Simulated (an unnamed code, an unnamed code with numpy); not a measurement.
# Carriers in Si, part 2 of 2

Aim: where do the bands of Si have their extrema, how heavy are electrons and holes, and what Seebeck coefficient follows?

unnamed code; DFT r2SCAN, scalar-relativistic, plane waves, PAW; PAW set soft_1.

So far. Step 5 (Bands over the whole zone): The path shows an indirect gap of 0.78 eV (valence top at Γ, conduction bottom between Γ and X). The least direct gap is 2.74 eV. Step 8 (Effective masses): The refined gap is 0.771 eV, 41 meV under the value on the ground-state mesh, which misses an extremum. The valence top is threefold here, which spin–orbit coupling would split.

**9. Boltzmann transport at constant relaxation time**

Boltzmann transport with one relaxation time: doping only moves the chemical potential, and τ drops out of the Seebeck and Hall coefficients.

This step: DFT r2SCAN, scalar-relativistic, plane waves, PAW; PAW set soft_1 (unnamed code with numpy post-processing).

This step gave:

- hole density-of-states mass at 300 K: 0.903 m_e, all valleys
- electron density-of-states mass at 300 K: 1.07 m_e, all valleys; rough where light
- gap used: 0.7713 eV

Rigid bands, constant relaxation time; rows that the mesh does not resolve are left out; x, y and z agree. Transport, by row, the first 40 of 48 rows:

```
T (K)  doping (cm^-3, + holes)  mu - E_VBM (eV)  S x (uV/K)  sigma/tau x (1/(Ω m s))  kappa_e/tau x (W/(m K s))  S² sigma/tau x (W/(m K² s))  R_H, B along z (cm³/C)  Lorenz number (1e-8 V²/K²)  conductivity mass (m_e)  minority/majority carriers  mean S with tau ~ 1/DOS (uV/K)
  300                 -1.00e21            1.041       -46.1                  8.15e19                    5.77e14                      1.73e11                -0.00397                        2.36                    0.346                    7.00e-20                             -30
  300                 -3.00e20           0.9071       -78.7                  2.70e19                    1.90e14                      1.67e11                  -0.016                        2.34                    0.313                    4.10e-17                           -34.7
  300                 -1.00e20           0.8325      -132.9                  9.67e18                    6.07e13                      1.71e11                 -0.0527                        2.09                    0.292                    2.20e-15                           -91.3
  300                 -3.00e19            0.782      -220.7                  2.98e18                    1.70e13                      1.45e11                  -0.179                        1.91                    0.284                    5.20e-14                          -178.8
  300                 -1.00e19           0.7478      -310.9                  9.99e17                    5.52e12                      9.66e10                  -0.539                        1.84                    0.282                    5.90e-13                          -267.7
  300                 -3.00e18           0.7146      -413.1                  3.00e17                    1.64e12                      5.13e10                    -1.8                        1.82                    0.281                    7.10e-12                          -369.2
  300                 -1.00e18           0.6857      -507.4                  1.00e17                    5.44e11                      2.58e10                    -5.4                        1.81                    0.281                    6.50e-11                          -463.2
  300                 -1.00e17           0.6259      -705.6                  1.00e16                    5.43e10                       4.99e9                     -54                        1.81                    0.281                     6.60e-9                          -661.3
  300                  1.00e17           0.1388       715.1                  9.36e15                    6.06e10                       4.79e9                    62.2                        2.16                    0.301                     6.60e-9                           622.9
  300                  1.00e18           0.0789       517.1                  9.38e16                    6.05e11                      2.51e10                    6.21                        2.15                      0.3                    6.50e-11                           425.1
  300                  3.00e18           0.0498       423.5                  2.82e17                    1.82e12                      5.06e10                    2.06                        2.14                    0.299                    7.00e-12                           331.7
  300                  1.00e19           0.0161       323.1                  9.52e17                    6.02e12                      9.94e10                   0.609                        2.11                    0.296                    5.70e-13                           232.9
  300                  3.00e19          -0.0187       236.8                  2.92e18                    1.77e13                      1.64e11                   0.197                        2.02                     0.29                    4.90e-14                           154.4
  300                  1.00e20          -0.0669       149.1                  9.88e18                    5.58e13                      2.19e11                  0.0551                        1.88                    0.285                    2.30e-15                           102.7
  300                  3.00e20          -0.1371        73.6                  2.85e19                    1.76e14                      1.54e11                  0.0169                        2.06                    0.297                    5.10e-17                            58.1
  300                  1.00e21          -0.3028        32.5                  8.04e19                    5.86e14                      8.51e10                 0.00464                        2.43                    0.351                    2.50e-20                            14.4
  600                 -1.00e21            1.032       -86.7                  8.11e19                    1.10e15                      6.10e11                -0.00397                        2.25                    0.347                    1.60e-10                           -53.5
  600                 -3.00e20           0.8851      -146.8                  2.62e19                    3.43e14                      5.63e11                 -0.0153                        2.19                    0.323                     9.30e-9                           -88.5
  600                 -1.00e20           0.7966      -220.6                  9.10e18                    1.14e14                      4.43e11                  -0.049                        2.08                     0.31                     1.60e-7                          -159.9
  600                 -3.00e19           0.7218      -316.2                  2.78e18                    3.37e13                      2.78e11                  -0.167                        2.02                    0.304                     2.20e-6                          -255.8
  600                 -1.00e19           0.6613      -408.5                  9.32e17                    1.12e13                      1.55e11                  -0.505                           2                    0.303                     2.10e-5                          -348.2
  600                 -3.00e18           0.5977        -511                  2.80e17                    3.46e12                      7.31e10                   -1.68                        2.06                    0.302                     2.40e-4                          -450.7
  600                 -1.00e18           0.5406      -601.9                  9.38e16                    1.49e12                      3.40e10                   -5.02                        2.65                    0.301                      0.0022                          -541.6
  600                 -1.00e17           0.4301      -551.6                  1.28e16                    2.90e12                       3.90e9                   -26.3                        37.7                        -                        0.16                          -493.1
  600                  1.00e17           0.3343       556.4                  1.29e16                    2.86e12                       4.00e9                    29.6                        36.9                        -                        0.16                             524
  600                  1.00e18           0.2238       602.5                  9.48e16                    1.33e12                      3.44e10                    5.41                        2.34                    0.298                      0.0022                           540.3
  600                  3.00e18           0.1667       511.5                  2.83e17                    2.99e12                      7.41e10                    1.82                        1.76                    0.298                     2.40e-4                           449.3
  600                  1.00e19           0.1031       408.6                  9.44e17                    9.60e12                      1.58e11                   0.543                         1.7                    0.299                     2.10e-5                             348
  600                  3.00e19           0.0426       315.3                  2.83e18                    2.88e13                      2.81e11                    0.18                        1.69                    0.299                     2.20e-6                             259
  600                  1.00e20          -0.0319       215.4                  9.37e18                    9.72e13                      4.35e11                  0.0525                        1.73                    0.301                     1.60e-7                           170.9
  600                  3.00e20          -0.1225       130.4                  2.71e19                    3.09e14                      4.61e11                  0.0167                         1.9                    0.312                     9.00e-9                              99
  600                  1.00e21          -0.2946        65.4                  7.98e19                    1.09e15                      3.42e11                 0.00469                        2.28                    0.353                    9.70e-11                            35.1
  900                 -1.00e21            1.015      -121.8                  8.06e19                    1.57e15                      1.20e12                -0.00391                        2.16                     0.35                     3.20e-7                             -79
  900                 -3.00e20           0.8503      -197.4                  2.54e19                    4.80e14                      9.90e11                 -0.0145                         2.1                    0.333                     8.90e-6                          -135.5
  900                 -1.00e20           0.7409        -280                  8.69e18                    1.62e14                      6.82e11                 -0.0457                        2.07                    0.324                     1.10e-4                          -213.6
  900                 -3.00e19           0.6385      -377.3                  2.64e18                    5.40e13                      3.76e11                  -0.154                        2.27                     0.32                      0.0014                          -309.7
  900                 -1.00e19           0.5515      -455.1                  9.04e17                    3.36e13                      1.87e11                  -0.445                        4.13                    0.316                       0.012                          -386.9
  900                 -3.00e18           0.4655        -431                  3.33e17                    5.30e13                      6.18e10                  -0.971                        17.7                        -                        0.11                          -362.1
  900                 -1.00e18           0.4138      -227.9                  2.20e17                    7.49e13                      1.15e10                  -0.666                        37.7                        -                        0.43                            -167
  900                 -1.00e17           0.3841       -26.2                  2.03e17                    8.07e13                       1.39e8                  0.0594                        44.2                        -                        0.92                            17.5
```

Mean of the diagonal. Seebeck coefficient against p-type doping:

```
p-type doping (cm^-3)  300 K (μV/K)  600 K (μV/K)  900 K (μV/K)
               1.0e17           715           556          23.5
               1.0e18           517           602           223
               3.0e18           424           512           420
               1.0e19           323           409           439
               3.0e19           237           315           360
               1.0e20           149           215           261
               3.0e20          73.6           130           173
               1.0e21          32.5          65.4            96
```

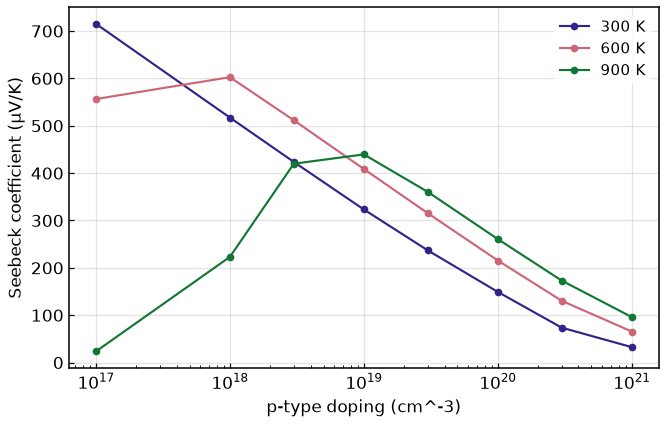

Seebeck coefficient against p-type doping.

Table of density of states by energy, zero at the valence-band maximum; read off at these points:

```
energy (eV)  density of states (states/eV/cell)
      -1.46                                1.15
      -1.40                                1.08
      -1.20                               0.811
      -1.00                               0.606
      -0.80                               0.458
      -0.60                               0.345
      -0.40                               0.264
      -0.20                               0.164
       0.00                               0.008
       0.20                                   0
       0.40                                   0
       0.60                                   0
       0.80                               0.056
       1.00                                0.27
       1.20                               0.350
       1.40                               0.458
       1.60                               0.584
       1.80                               0.678
       2.00                               0.917
       2.20                                1.02
```

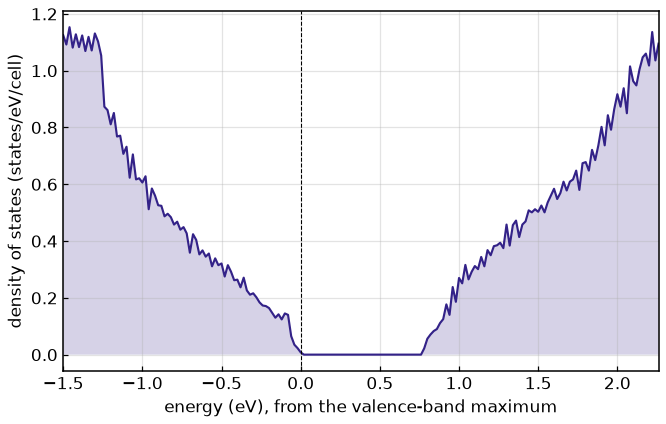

Density of states, plotted against energy.

The hot, lightly doped rows show conduction by both carriers. Its onset is set by the gap, which a semilocal level does not get right.

Settings: bands on 18×18×18 points, 1247 star functions (5 a point), sums on 108×108×108; no shift of the gap.

The thermal density-of-states mass of electrons, 1.1 mₑ, agrees with 1.1 mₑ from the curvature and the valley count.

**10. Results**

```yaml
gap: 0.771 eV, indirect
valence_band_maximum: Γ
conduction_band_minimum: Γ–X at 0.84
electron_masses_m: 0.191, 0.191, 0.934
electron_valleys: 6
hole_masses_along_100_from_the_top_branch_down_m: 0.252, 0.252, 0.172
hole_masses_along_111_from_the_top_branch_down_m: 0.63, 0.63, 0.0947
seebeck_coefficient_at_300_k_n_type_1e19_cm_minus3_x_y_z: -311, -311, -311 µV/K
seebeck_coefficient_at_300_k_p_type_1e19_cm_minus3_x_y_z: 323, 323, 323 µV/K
```

Si has an indirect gap of 0.77 eV at this level, from Γ to Γ–X at 0.84, with conductivity masses of 0.26 mₑ (from the curvature) for electrons and 0.3 mₑ (thermal average) for holes. The conduction valley is strongly anisotropic: its heaviest mass is 4.9 times its lightest. The valence top is 3-fold degenerate, so holes have several branches whose masses depend on direction. At 1e20 cm⁻³ and 300 K the power factor over τ is larger for holes, by a factor of 1.3; equal relaxation times are assumed, which favours heavy bands. At low doping and high temperature, carriers excited across this gap cut the Seebeck coefficient and raise the Lorenz number. Between 1e17 and 1e18 cm⁻³ the Seebeck coefficient of holes falls by 198 µV/K, the (k/e) ln 10 = 198 µV/K a decade of a non-degenerate gas. At 300 K and 1e18 cm⁻³ the holes give a Lorenz number of 2.15e-8 V²/K², against 1.86e-8 for one parabolic band: non-parabolic or further bands raise it, and so does an edge that the interpolation resolves poorly, so the value is rough. Semilocal functionals usually give gaps that are too small, and light masses that are too light along with them. Without spin–orbit coupling the valence top is threefold; the coupling would split off one band and change the heavy-hole masses. The PAW files were made for PBE, whichever functional acts on the valence electrons.

Calculation against experiment:

| quantity | measured | r2SCAN |
| --- | --- | --- |
| band gap (least gap) (eV) | 1.12 | 0.77 (-0.35 eV) |

Measured values from pmc:6179974 (2018).

Verdict: The band gap is off by -0.35 eV: fair agreement. Local and semilocal functionals usually give gaps below the measured ones. An optical gap can lie under the band gap by the exciton's binding. Zero-point and thermal motion shift the measured gap.

Measured cost of this study's runs, whether or not they are used above (unnamed code, r2SCAN, Si, 2 atoms, cutoff 500 eV), all on 4 threads of AMD EPYC (Zen 3), shared host:

| run | k-mesh | dense mesh | runs | wall time |
| --- | --- | --- | --- | --- |
| SCF | 6×6×6 | – | 1 | 1.5 s |
| cell relaxation | 8×8×8 | – | 2 | 3.2 to 5.6 s each |
| SCF, dense-mesh levels and bands, from a saved state | 8×8×8 | 18×18×18 | 1 | 3.8 s |
| SCF and states at listed k-points, from a saved state | 8×8×8 | – | 3 | 1.6 to 2.5 s each |

Each time is that of one step. Some steps read the files of earlier runs, which need not all be listed here.

[Launcher and loader lines and one remark on files are left out of these logs.]

[Logs are printed without paths, hosts, clocks, repeated set-up lines and the standing remarks that a program may print on its own settings, such as how far it seeks lower states.]

[Hosts, paths, dates, database ids (printed as entryN), source tags and the programs' standing remarks are cut or masked in the printed files.]
